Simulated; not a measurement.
**Si: single-point calculation**

System: Si (Fd-3m, 2 atoms in the cell).
Method: DFT, LDA, plane waves, PAW, no spin polarisation.

The structure derives from a Materials Project entry. Figures and captions count atoms from 1; the log counts them from 0 in places.

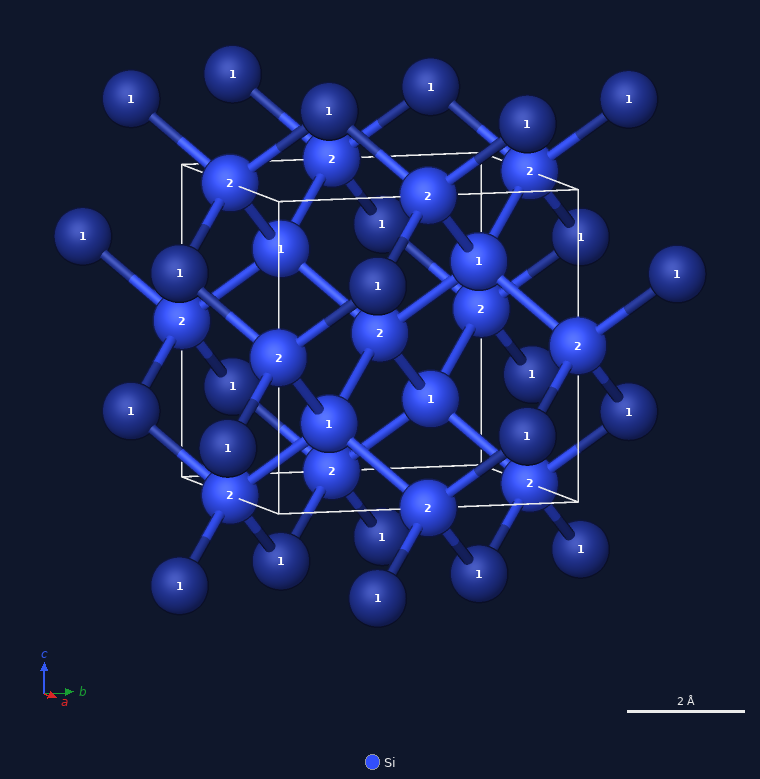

*The structure (ball-and-stick view of the cell 4 times as large as that of the calculation, set on its symmetry axes, seen slightly off an axis; neighbours outside the cell are drawn fainter; atoms are numbered from 1 in the order of the input).*

Near neighbours in the crystal (not all of them lie inside the picture): Si has 4 Si at 2.34 Å.

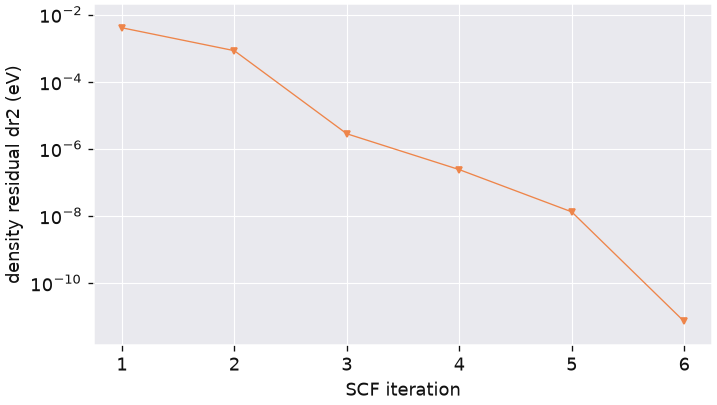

*Convergence of the self-consistent field: density residual dr2 against the SCF iteration.*

The residual falls at every step.

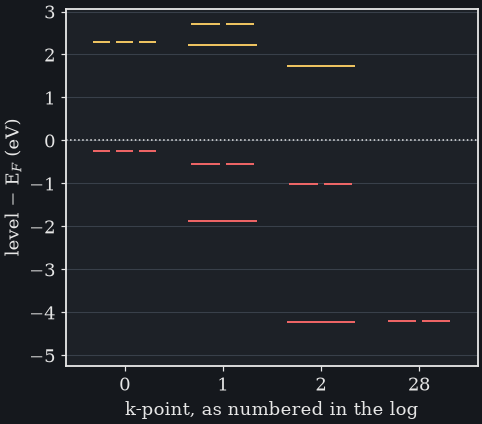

*Kohn–Sham levels near the Fermi level (dotted) at the few k-points that the log prints; levels within 0.02 eV of each other stand side by side.*

Among these points the highest filled and lowest empty levels are 1.97 eV apart; the gap on the full mesh, 0.49 eV, has an edge at a point that isn't printed.

The input and output of the run follow.

Input
```yaml
crystal:
  lattice:
    - [0.0, 2.7009711377, 2.7009711377]
    - [2.7009711377, 0.0, 2.7009711377]
    - [2.7009711377, 2.7009711377, 0.0]
  atoms:
    - { symbol: Si, position: [0.75, 0.75, 0.75] }
    - { symbol: Si, position: [0.5, 0.5, 0.5] }
basis:
  ecutwfc: 420
kpoints:
  mp_grid: { grid: [8, 8, 8] }
hamiltonian:
  xc: lda
scf:
  occupations: { method: gaussian, width: 0.02 }
output:
  forces: true
  eigenvalues: true
  stress: true
accuracy: high
```

Launched with:
```bash
dft run input.yaml --threads 8 --pin off --max-ram 20480MiB --backend cpu --events-out ev --progress --plain --runs-dir out
```

Log
```
Engine: dft, x86_64-unknown-linux-gnu
Pseudopotentials: kind: paw
Pseudopotential: Si, paw, valence charge 4, recommended cutoff 420 eV (normal), Si.paw
Functional definition: SPW92
  exchange = slater_x
  correlation = pw_c
Crystal: 2 atoms, lattice volume = 39.408 Å³
Basis set: ecut = 420 eV, 749 PW (Γ)
Bands: 8, of which v1, the nominal top of the filled ones, is band 4 counted from 1 (3 counted from 0)
Symmetry: 48 space group operations
Space group: Fd-3m (ITA 227), of the structure as read, at distance tolerance 3.4e-5 Å
k-points: 29 of 512
Non-local potential: Si, projectors of the file, l = 0: 2, l = 1: 2, l = 2: 2
PAW form: soft (Blöchl's): semilocal exchange-correlation on the pseudo side does not see the compensation charge
PAW frozen core: Si, regenerated for the run's functional, and the local potential with it (the file was generated under x = pbe(κ = 0.804, μ = 0.2195149727645171), c = pbe(β = 0.06672455060314922))
PAW one-centre angular grid: Si, 110 points (default); XC on 64 Gauss nodes
Initial density: superposition of atomic densities (neutral atoms: chi_scale 0, normalization atom), corrected by the library's trained network
Initial wavefunctions: pseudopotential atomic-orbital guess
Functional: x = slater, c = lda
SCF iter   1: F=—  HF=-1217.293141 eV  |F-HF|=—  |Δ(HF+E_count)|=         —  Δρ=4.16e-3  dr2=4.05e-3  ethr=1.77e-3  ⟨swp⟩=6.2  Hψ=2110  notcnv=0
preconditioner: auto → none  [insulator: Δε(μ)=0.501 eV  Ē_g=9.490 eV  σ=0.020 eV  W_gap=1.00  n_scr=8 (ndim 8)  ℏωp=16.7 eV  f_vac=0.000  D(μ)=0.00/eV (n_scr^D=0)  ε∞_Penn≈4.1]
SCF iter   2: F=—  HF=-1217.292522 eV  |F-HF|=—  |Δ(HF+E_count)|=   6.19e-4  Δρ=1.93e-3  dr2=8.42e-4  ethr=5.06e-5  ⟨swp⟩=2.3  Hψ=557  notcnv=0
SCF iter   3: F=—  HF=-1217.292355 eV  |F-HF|=—  |Δ(HF+E_count)|=   1.67e-4  Δρ=9.11e-5  dr2=2.82e-6  ethr=1.05e-5  ⟨swp⟩=1.6  Hψ=285  notcnv=0
SCF iter   4: F=—  HF=-1217.292355 eV  |F-HF|=—  |Δ(HF+E_count)|=   1.14e-7  Δρ=2.39e-5  dr2=2.41e-7  ethr=3.53e-8  ⟨swp⟩=2.1  Hψ=347  notcnv=0
iter 5 did not close the SCF: its close was put off for the readings that it lacked (scf_convergence_deferred on its scf_iter line)
SCF iter   5: F=-1217.292355 eV  HF=-1217.292355 eV  |F-HF|=5.82e-9  |Δ(HF+E_count)|=   8.46e-8  Δρ=6.67e-6  dr2=1.33e-8  ethr=3.02e-9  ⟨swp⟩=2.0  Hψ=348  notcnv=0
SCF iter   6: F=-1217.292355 eV  HF=-1217.292355 eV  |F-HF|=9.09e-13  |Δ(HF+E_count)|=   4.13e-9  Δρ=1.89e-7  dr2=7.22e-12  ethr=1.67e-10  ⟨swp⟩=2.0  Hψ=766  notcnv=0
SCF 1 converged in 6 iterations: F = -1217.292355 eV  dr2 = 7.22e-12
  Residual-converged pass: ⟨swp⟩=4.3  Hψ=706  notcnv=0  max |occ|·‖R‖ = 6.9e-9 eV (tolerance 1.0e-8 eV)  dr2=6.91e-12  dr2_onsite=1.40e-13  max |Δocc| = 2.1e-77
  greatest PAW one-centre occupation: 0.641 electrons in one spin orbital (limit 2), on the Si atom at site 1 (counted from 0), in its partial waves of l = 0
SCF converged after 6 iterations
Free energy (F): -1217.292355 eV
Harris-Foulkes:  -1217.292355 eV  (|F-HF|=9.09e-13)
Internal energy: -1217.292355 eV  (E = F + TS)
E sigma→0 (E₀):  -1217.292355 eV
Fermi energy:    6.465677 eV
--- Per-component energies (eV) ---
  E_band       = 8.809577
  E_kinetic    = 81.489067
  E_local      = -55.931847  (includes V_loc(G=0)·N_el)
  E_nonlocal   = 54.261933
  E_hartree    = 14.698967
  E_xc         = -109.860481
  E_vxc        = -94.576199  (∫ρ·V_xc dr)
  E_paw        = -972.370245  (= ΣΔE_a)
  E_vpaw       = -5.831314  (= ΣTr[D̂ρ^β])
  E_aug_tail   = 0.000011  (compensation charges beyond the density's cutoff)
  E_ewald      = -229.748422
  E_core_change = 0.168661  (= ΣΔE_core)
  E_smearing   = -0.000000  (= −TS)
  E_closure    = 0.000000  (closes the sum)
  Σ components = -1217.292355   (vs F -1217.292355, Δ=0.00e0)
--- Forces (eV/Å), atoms counted from 1 ---
  atom   1  Si    -0.00000000    -0.00000000    -0.00000000
  atom   2  Si     0.00000000    -0.00000000    -0.00000000
  max |Σ_I F_I| component: 4.86e-17 eV/Å
--- Stress (GPa, compression-positive) ---
        0.011640       0.000000      -0.000000
        0.000000       0.011640       0.000000
       -0.000000      -0.000000       0.011640
  P = ⅓ Tr σ = 0.0116 GPa (0.116 kbar)
--- Band table (eV; the first three rows and the last of 29) ---
  k-point 0: bands = ["-5.8542", "6.2205", "6.2205", "6.2205", "8.7527", "8.7527", "8.7527", "9.5835"]
  k-point 1: bands = ["-5.6472", "4.6002", "5.9264", "5.9264", "8.6827", "9.1830", "9.1830", "10.9249"]
  k-point 2: bands = ["-5.0428", "2.2444", "5.4511", "5.4511", "8.1950", "9.6980", "9.6980", "13.1023"]
  k-point 28: bands = ["-1.4793", "-1.4793", "2.2757", "2.2757", "10.4031", "10.4031", "11.1977", "11.1977"]
```

Results in brief

| quantity | value |
| --- | --- |
| outcome | converged |
| space group (tolerance 0.01 Å) | Fd-3m (227) |
| electrons treated | 8 |
| free energy | −1217.2924 eV |
| Fermi energy | 6.466 eV |
| gap on the k-point mesh | 0.49 eV |
| pressure | 0.01 GPa |
| largest force (length of the vector) | under 0.001 eV/Å |
| hardware | 8 threads of Intel Xeon @ 2.50GHz (Skylake/Cascade Lake), 189 GiB of memory available, shared host |
| wall time | 2.5 s (CPU time 2.5 s) |
| peak memory | 0.3 GiB |

Settings chosen away from the usual ones: accuracy set to high.
